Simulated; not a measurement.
# ZrS2(001) (P-3m1 bulk, slab 9 Å thick) with one adsorbed CO2 per surface cell: relaxation and tunnelling images

The task: relax ZrS2(001) (P-3m1 bulk, slab 9 Å thick) with one adsorbed CO2 per surface cell and compute the vacuum tail of its states by energy, as an STM tip samples it, and see how charge moves on adsorption.

Computed with an electronic-structure code (DFT PBE+D3(BJ), scalar-relativistic, plane waves, PAW, unless a step's input says otherwise).

## 1. Starting point

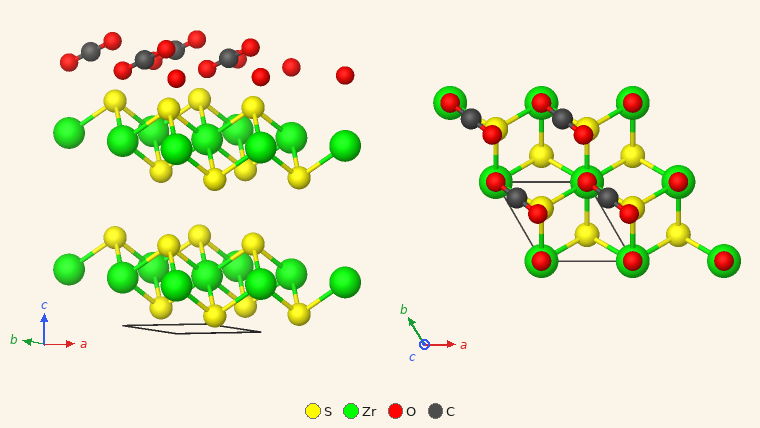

Start, viewed from the side (left, normal up) and from above (right); sulfur yellow, zirconium green, oxygen red, carbon dark grey; 2×2 surface cells, with atoms on the cell's edges repeated; the outline under the slab is one cell, and the vacuum is left out.

Structure file:

```cif
data_structure
_symmetry_space_group_name_H-M 'P 1'
_symmetry_Int_Tables_number 1
_cell_length_a 3.6300
_cell_length_b 3.6300
_cell_length_c 31.3656
_cell_angle_alpha 90.000
_cell_angle_beta 90.000
_cell_angle_gamma 120.000
_cell_volume 357.93
loop_
_atom_site_label
_atom_site_type_symbol
_atom_site_fract_x
_atom_site_fract_y
_atom_site_fract_z
_atom_site_occupancy
S1 S 0.66667 0.33333 0.31882 1
Zr1 Zr 0.00000 0.00000 0.36530 1
S2 S 0.33333 0.66667 0.41178 1
S3 S 0.66667 0.33333 0.50533 1
Zr2 Zr 0.00000 0.00000 0.55181 1
S4 S 0.33333 0.66667 0.59829 1
O1 O 0.00000 0.00000 0.64802 1
C1 C 0.12914 0.79781 0.66460 1
O2 O 0.25828 0.59562 0.68118 1
```

Slab cut from the bulk at the bulk's listed lattice constants, lower half held.

## 2. Relaxing the atoms

Contents of input.yaml:

```yaml
crystal:
  lattice:
    - [3.62999904, 0.0, 0.0]
    - [-1.81499952, 3.14367138, 0.0]
    - [0.0, 0.0, 31.3656400374]
  atoms:
    - { symbol: S, position: [0.66666667, 0.33333333, 0.3188202118] }
    - { symbol: Zr, position: [0.0, 0.0, 0.3652984607] }
    - { symbol: S, position: [0.33333333, 0.66666667, 0.4117767096] }
    - { symbol: S, position: [0.66666667, 0.33333333, 0.5053300353] }
    - { symbol: Zr, position: [0.0, 0.0, 0.5518082842] }
    - { symbol: S, position: [0.33333333, 0.66666667, 0.5982865331] }
    - { symbol: O, position: [0.0, 0.0, 0.6480224862] }
    - { symbol: C, position: [0.1291399766, 0.7978091545, 0.6646011372] }
    - { symbol: O, position: [0.2582799532, 0.595618309, 0.6811797882] }
basis:
  ecutwfc: 420.0
  fft_grid_basis: typed
kpoints:
  mp_grid: { grid: [9, 9, 1] }
hamiltonian:
  xc: pbe
  dispersion: d3bj
  pseudopotentials: { kind: paw }
scf:
  occupations: { method: gaussian, width: 0.05 }
output:
  forces: true
  eigenvalues: true
efield:
  axis: 3
  dipole_correction: true
  ramp_width: 0.04
relax:
  adjacent_minimum: "off"
  f_tol: 0.04
  max_steps: 40
  constraints: [{ sites: [0, 1, 2] }]
```

Run with:

```sh
dft run input.yaml --threads 2 --pin off --max-ram 4423MiB --backend cpu --events-out ev --progress --plain --runs-dir out
```

The program printed:

```text
Warning: RAYON_NUM_THREADS=2 ignored (pool sized by the plan → 2); use --threads N
Engine: dft, x86_64-unknown-linux-gnu
Pseudopotentials: kind: paw
Pseudopotential: S, paw, valence charge 6, recommended cutoff 420 eV (normal), S.paw
Pseudopotential: Zr, paw, valence charge 12, recommended cutoff 420 eV (normal), Zr.paw
Pseudopotential: O, paw, valence charge 6, recommended cutoff 420 eV (normal), O.paw
Pseudopotential: C, paw, valence charge 4, recommended cutoff 420 eV (normal), C.paw
Functional definition: PBE
  parameter kappa = 0.804
  parameter beta = 0.06672455060314922
  exchange = pbe_x(kappa = kappa, mu = beta*pi^2/3)
  correlation = pbe_c(beta = beta)
Crystal: 9 atoms, lattice volume = 357.930 Å³
Basis set: ecut = 420 eV, 6921 PW (Γ), exchange–correlation on 50×50×432 points (8 copies of the dense FFT grid, shifted against one another)
Bands: 41, of which v1, the nominal top of the filled ones, is band 32 counted from 1 (31 counted from 0)
Symmetry: 1 space group operations
Space group: P1 (ITA 1), of the structure as read, at distance tolerance 7.1e-5 Å
k-points: 41 of 81 (time reversal used)
Non-local potential: S, projectors of the file, l = 0: 2, l = 1: 2, l = 2: 2
Non-local potential: Zr, projectors of the file, l = 0: 3, l = 1: 2, l = 2: 2, l = 3: 2
Non-local potential: O, projectors of the file, l = 0: 2, l = 1: 2, l = 2: 1
Non-local potential: C, projectors of the file, l = 0: 2, l = 1: 2, l = 2: 1
PAW form: soft (Blöchl's): semilocal exchange-correlation on the pseudo side does not see the compensation charge
PAW one-centre angular grid: S, 110 points (default); XC on 64 Gauss nodes
PAW one-centre angular grid: Zr, 590 points (default); XC on 64 Gauss nodes
PAW one-centre angular grid: O, 110 points (default); XC on 64 Gauss nodes
PAW one-centre angular grid: C, 110 points (default); XC on 64 Gauss nodes
Initial density: superposition of atomic densities (neutral atoms: chi_scale 0, normalization atom), corrected by the library's trained network
Initial wavefunctions: pseudopotential atomic-orbital guess
Functional: x = pbe(κ = 0.804, μ = 0.2195149727645171), c = pbe(β = 0.06672455060314922)
SCF iter   1: F=—  HF=-13370.141591 eV  |F-HF|=—  |Δ(HF+E_count)|=         —  Δρ=4.98e-3  dr2=4.32e-1  ethr=1.77e-3  p=0.110 e·Å  D=5.54e-2 V/Å  ΔV_dip=-1.74 eV  dr2_dipole=4.29e-2  V_vac-E_F(+/−)=3.93/5.67 eV  ⟨swp⟩=7.9  Hψ=7885  notcnv=0  defer=5
efield: sawtooth ramp at fractional position 0.9800 (placed from the atoms, in the widest stretch of the axis that holds none; the zero of the levels goes with the place), width 0.0400; the density the first Hamiltonian is built on has a dipole p = 0.110 e·Å; the dipole correction subtracts the counter field D = 5.54e-2 V/Å, which shifts the + side's vacuum level by -1.74 eV against the − side's; the planar-averaged density in the ramp window peaks in size at 2.0e-6 e/Å³
preconditioner: auto → Resta (q_TF=auto, 2.048 Å⁻¹)  ε∞=3.3  [insulator: Δε(μ)=1.076 eV  Ē_g=8.515 eV  σ=0.050 eV  W_gap=1.00  n_scr=50 (ndim 8)  ℏωp=13.0 eV  f_vac=0.550  D(μ)=0.00/eV (n_scr^D=0)  ε∞_Penn≈3.3  vacuum switching on, ρ_ref=5.3e-3 e/Å³]
SCF iter   2: F=—  HF=-13370.101570 eV  |F-HF|=—  |Δ(HF+E_count)|=   4.00e-2  Δρ=4.30e-3  dr2=1.63e-1  ethr=6.75e-4  p=0.045 e·Å  D=2.30e-2 V/Å  ΔV_dip=-0.72 eV  dr2_dipole=9.31e-3  V_vac-E_F(+/−)=5.06/5.78 eV  ⟨swp⟩=3.0  Hψ=3117  notcnv=0  defer=124
SCF iter   3: F=—  HF=-13370.081994 eV  |F-HF|=—  |Δ(HF+E_count)|=   1.96e-2  Δρ=1.08e-3  dr2=1.23e-2  ethr=2.54e-4  p=0.064 e·Å  D=3.25e-2 V/Å  ΔV_dip=-1.02 eV  dr2_dipole=1.60e-3  V_vac-E_F(+/−)=4.77/5.79 eV  ⟨swp⟩=2.4  Hψ=2486  notcnv=0  defer=124
SCF iter   4: F=—  HF=-13370.081159 eV  |F-HF|=—  |Δ(HF+E_count)|=   8.34e-4  Δρ=5.02e-4  dr2=3.40e-3  ethr=1.92e-5  p=0.046 e·Å  D=2.30e-2 V/Å  ΔV_dip=-0.72 eV  dr2_dipole=2.49e-4  V_vac-E_F(+/−)=5.09/5.81 eV  ⟨swp⟩=2.0  Hψ=2344  notcnv=0  defer=124
SCF iter   5: F=—  HF=-13370.080722 eV  |F-HF|=—  |Δ(HF+E_count)|=   4.37e-4  Δρ=2.49e-4  dr2=3.75e-4  ethr=5.31e-6  p=0.046 e·Å  D=2.32e-2 V/Å  ΔV_dip=-0.73 eV  dr2_dipole=3.06e-5  V_vac-E_F(+/−)=5.12/5.85 eV  ⟨swp⟩=2.0  Hψ=2288  notcnv=0  defer=124
SCF iter   6: F=—  HF=-13370.080629 eV  |F-HF|=—  |Δ(HF+E_count)|=   9.36e-5  Δρ=1.33e-4  dr2=1.69e-4  ethr=5.86e-7  p=0.043 e·Å  D=2.18e-2 V/Å  ΔV_dip=-0.68 eV  dr2_dipole=1.14e-5  V_vac-E_F(+/−)=5.16/5.84 eV  ⟨swp⟩=2.0  Hψ=2435  notcnv=0  defer=124
SCF iter   7: F=-13370.080582 eV  HF=-13370.080590 eV  |F-HF|=8.32e-6  |Δ(HF+E_count)|=   3.86e-5  Δρ=5.03e-5  dr2=1.04e-5  ethr=6.25e-8  p=0.043 e·Å  D=2.18e-2 V/Å  ΔV_dip=-0.68 eV  dr2_dipole=1.33e-6  V_vac-E_F(+/−)=5.17/5.85 eV  ⟨swp⟩=15.0  Hψ=8902  notcnv=0
SCF 1 converged in 7 iterations: F = -13370.080582 eV  dr2 = 1.04e-5
relax step   1: F+E_penalty+E_count = -13370.08058179 eV  Δ(F+E_penalty+E_count) = +0.000e0 eV  max|allowed force component| = 3.450e0 eV/Å  Δτ_max = 0.0000 Å  (7 SCF iters, dr2 threshold 4.00e-5 eV, accepted)
[... from here on, the SCF cycles and remarks between the steps are left out ...]
relax step   2: F+E_penalty+E_count = -13371.02291123 eV  Δ(F+E_penalty+E_count) = -9.423e-1 eV  max|allowed force component| = 9.343e-1 eV/Å  Δτ_max = 0.1930 Å  (7 SCF iters, dr2 threshold 1.00e-4 eV, accepted)
relax step   3: F+E_penalty+E_count = -13371.45310262 eV  Δ(F+E_penalty+E_count) = -4.302e-1 eV  max|allowed force component| = 5.631e-1 eV/Å  Δτ_max = 0.1949 Å  (7 SCF iters, dr2 threshold 5.46e-5 eV, accepted)
relax step   4: F+E_penalty+E_count = -13371.70101108 eV  Δ(F+E_penalty+E_count) = -2.479e-1 eV  max|allowed force component| = 5.266e-1 eV/Å  Δτ_max = 0.1943 Å  (7 SCF iters, dr2 threshold 2.33e-5 eV, accepted)
relax step   5: F+E_penalty+E_count = -13371.84502028 eV  Δ(F+E_penalty+E_count) = -1.440e-1 eV  max|allowed force component| = 4.415e-1 eV/Å  Δτ_max = 0.1948 Å  (6 SCF iters, dr2 threshold 1.00e-4 eV, accepted)
relax step   6: F+E_penalty+E_count = -13371.93060879 eV  Δ(F+E_penalty+E_count) = -8.559e-2 eV  max|allowed force component| = 3.633e-1 eV/Å  Δτ_max = 0.2000 Å  (6 SCF iters, dr2 threshold 1.00e-4 eV, accepted)
relax step   7: F+E_penalty+E_count = -13371.98974570 eV  Δ(F+E_penalty+E_count) = -5.914e-2 eV  max|allowed force component| = 2.260e-1 eV/Å  Δτ_max = 0.1946 Å  (6 SCF iters, dr2 threshold 8.94e-5 eV, accepted)
relax step   8: F+E_penalty+E_count = -13372.02992957 eV  Δ(F+E_penalty+E_count) = -4.018e-2 eV  max|allowed force component| = 1.399e-1 eV/Å  Δτ_max = 0.1925 Å  (8 SCF iters, dr2 threshold 1.98e-5 eV, accepted)
relax step   9: F+E_penalty+E_count = -13372.05958464 eV  Δ(F+E_penalty+E_count) = -2.966e-2 eV  max|allowed force component| = 1.028e-1 eV/Å  Δτ_max = 0.1909 Å  (8 SCF iters, dr2 threshold 7.50e-6 eV, accepted)
relax step  10: F+E_penalty+E_count = -13372.07872113 eV  Δ(F+E_penalty+E_count) = -1.914e-2 eV  max|allowed force component| = 9.143e-2 eV/Å  Δτ_max = 0.1915 Å  (8 SCF iters, dr2 threshold 4.05e-6 eV, accepted)
relax step  11: F+E_penalty+E_count = -13372.08903794 eV  Δ(F+E_penalty+E_count) = -1.032e-2 eV  max|allowed force component| = 7.118e-2 eV/Å  Δτ_max = 0.1940 Å  (8 SCF iters, dr2 threshold 4.51e-6 eV, accepted)
relax step  12: F+E_penalty+E_count = -13372.09215199 eV  Δ(F+E_penalty+E_count) = -3.114e-3 eV  max|allowed force component| = 1.178e-1 eV/Å  Δτ_max = 0.1622 Å  (8 SCF iters, dr2 threshold 3.07e-6 eV, accepted)
relax step  13: F+E_penalty+E_count = -13372.09274903 eV  Δ(F+E_penalty+E_count) = -5.970e-4 eV  max|allowed force component| = 9.605e-2 eV/Å  Δτ_max = 0.0623 Å  (6 SCF iters, dr2 threshold 8.41e-6 eV, accepted)
relax step  14: F+E_penalty+E_count = -13372.09309266 eV  Δ(F+E_penalty+E_count) = -3.436e-4 eV  max|allowed force component| = 6.014e-2 eV/Å  Δτ_max = 0.0210 Å  (7 SCF iters, dr2 threshold 6.13e-6 eV, accepted)
relax step  15: F+E_penalty+E_count = -13372.09332928 eV  Δ(F+E_penalty+E_count) = -2.366e-4 eV  max|allowed force component| = 2.652e-2 eV/Å  Δτ_max = 0.0255 Å  (8 SCF iters, accepted)
SCF converged after 8 iterations
Free energy (F): -13372.093329 eV
Harris-Foulkes:  -13372.093329 eV  (|F-HF|=3.40e-10)
Internal energy: -13372.093329 eV  (E = F + TS)
E sigma→0 (E₀):  -13372.093329 eV
Fermi energy:    0.141042 eV
Dipole field:    D = 0.001088 V/Å  (p = 0.002152 e·Å, saw-weighted, corrected)
Work function:   Φ+ = 5.8161 eV   Φ− = 5.8502 eV
Levels:          The Fermi level and band energies are counted from a zero that moves with the ramp; work functions are not
--- Per-component energies (eV) ---
  E_band       = -852.413843
  E_kinetic    = 1530.385713
  E_local      = -47687.040296  (includes V_loc(G=0)·N_el)
  E_nonlocal   = 394.262487
  E_hartree    = 23071.984633
  E_xc         = -905.891052
  E_vxc        = -976.811501  (∫ρ·V_xc dr)
  E_paw        = -8723.499651  (= ΣΔE_a)
  E_vpaw       = -257.142226  (= ΣTr[D̂ρ^β])
  E_aug_tail   = 0.004938  (compensation charges beyond the density's cutoff)
  E_efield     = 0.000001  (sawtooth field / dipole correction)
  E_vefield    = -0.048007  (∫n·V_field dr)
  E_ewald      = 18949.756060
  E_disp       = -2.056162  (pairwise vdW)
  E_smearing   = -0.000000  (= −TS)
  E_closure    = 0.000000  (closes the sum)
  Σ components = -13372.093329   (vs F -13372.093329, Δ=0.00e0)
--- Forces (eV/Å), atoms counted from 1 ---
  atom   1  S      0.00023743    -0.00028236    -0.09836062
  atom   2  Zr     0.00033138    -0.00039050     0.02656342
  atom   3  S      0.00142159    -0.00169537     0.07587978
  atom   4  S     -0.00227136     0.00226638    -0.01060296
  atom   5  Zr     0.00349763    -0.00402255     0.00107816
  atom   6  S     -0.00157741     0.00199788     0.00555130
  atom   7  O     -0.02107762     0.01249215    -0.02197784
  atom   8  C      0.00437350    -0.00208596    -0.00466121
  atom   9  O      0.01505304    -0.00827095     0.02651553
  max |Σ_I F_I| component: 1.44e-5 eV/Å
--- Band table (eV; the first three rows and the last of 41) ---
  k-point 0: bands = ["-49.2099", "-49.2032", "-27.2869", "-27.2832", "-27.1224", "-27.1223", "-27.1176", "-27.1175", "-23.8863", "-22.7718", "-13.0241", "-12.8285", "-11.8715", "-11.6123", "-8.4570", "-7.5121", "-6.9268", "-6.8175", "-4.6075", "-4.0225", "-3.8681", "-3.6454", "-3.0546", "-3.0534", "-3.0150", "-3.0145", "-1.7292", "-0.7075", "-0.4631", "-0.4586", "-0.3656", "-0.3617", "1.2775", "1.2778", "1.3025", "1.3029", "2.0936", "2.3313", "3.5295", "4.3425", "4.6928"]
[... 3 lines left out ...]
--- Relaxed structure (15 steps of the walk, 15 accepted, 0 SCFs on fresh bases) ---
  F+E_penalty+E_count = -13372.09332928 eV   max|allowed force component| = 2.652e-2 eV/Å
  atoms:
    - { symbol: S, position: [0.6666666699999999, 0.33333333, 0.3188202118] }
    - { symbol: Zr, position: [0.0, 0.0, 0.3652984607] }
    - { symbol: S, position: [0.33333333, 0.66666667, 0.41177670960000007] }
    - { symbol: S, position: [0.6679334719195411, 0.3281880403090307, 0.5018351760585712] }
    - { symbol: Zr, position: [0.0011427818922125654, -0.0047502309016196845, 0.5484736935001633] }
    - { symbol: S, position: [0.3346406825682163, 0.6613660216066632, 0.5951465719432252] }
    - { symbol: O, position: [7.945587172319274e-5, -0.01855423790231369, 0.6874877239407884] }
    - { symbol: C, position: [0.11110818715651116, 0.8687311355113478, 0.7172838659981751] }
    - { symbol: O, position: [0.22223242297671528, 0.755931919291971, 0.7470684923461421] }
```

Wall time 2.3 min (2 threads of AMD EPYC 9R45 (Zen 5), shared host); peak memory 0.93 GiB.

The steps of the relaxation:

```csv
step,E - E(step 1) (eV/cell),largest force component (eV/Å)
1,0.0000,3.4501
2,-0.9423,0.9343
3,-1.3725,0.5631
4,-1.6204,0.5266
5,-1.7644,0.4415
6,-1.8500,0.3633
7,-1.9092,0.2260
8,-1.9493,0.1399
9,-1.9790,0.1028
10,-1.9981,0.0914
11,-2.0085,0.0712
12,-2.0116,0.1178
13,-2.0122,0.0961
14,-2.0125,0.0601
15,-2.0127,0.0265
```

Step 1 is the start.

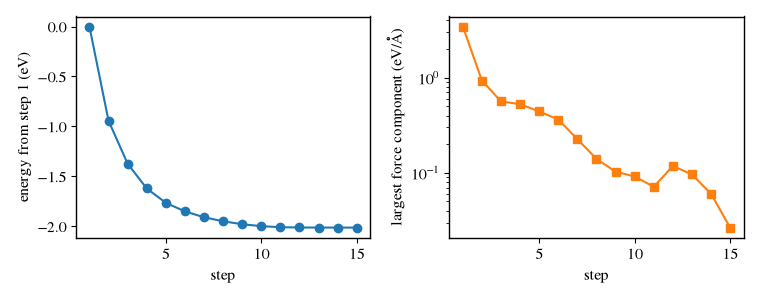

Energy and largest force along the relaxation.

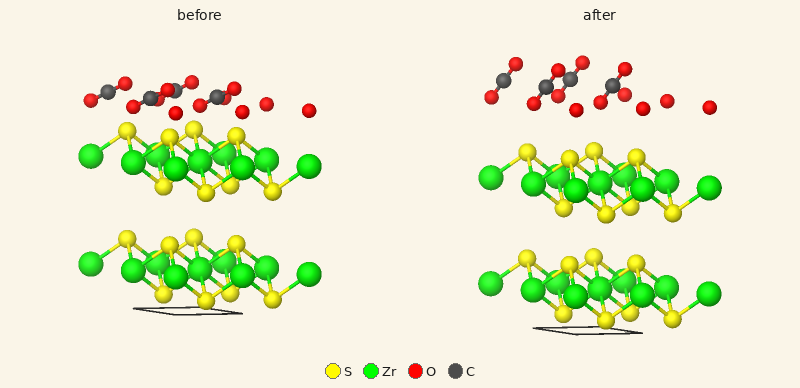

Before and after, at one scale.

The cell repeats along c, and a dipole correction in the vacuum removes the field between the copies.

Atoms 1, 2, 3 (counted from 1; the input counts from 0) are held at their places.

This gives gap on the mesh 1.01 eV.

(Part 1 of 3 ends here.)
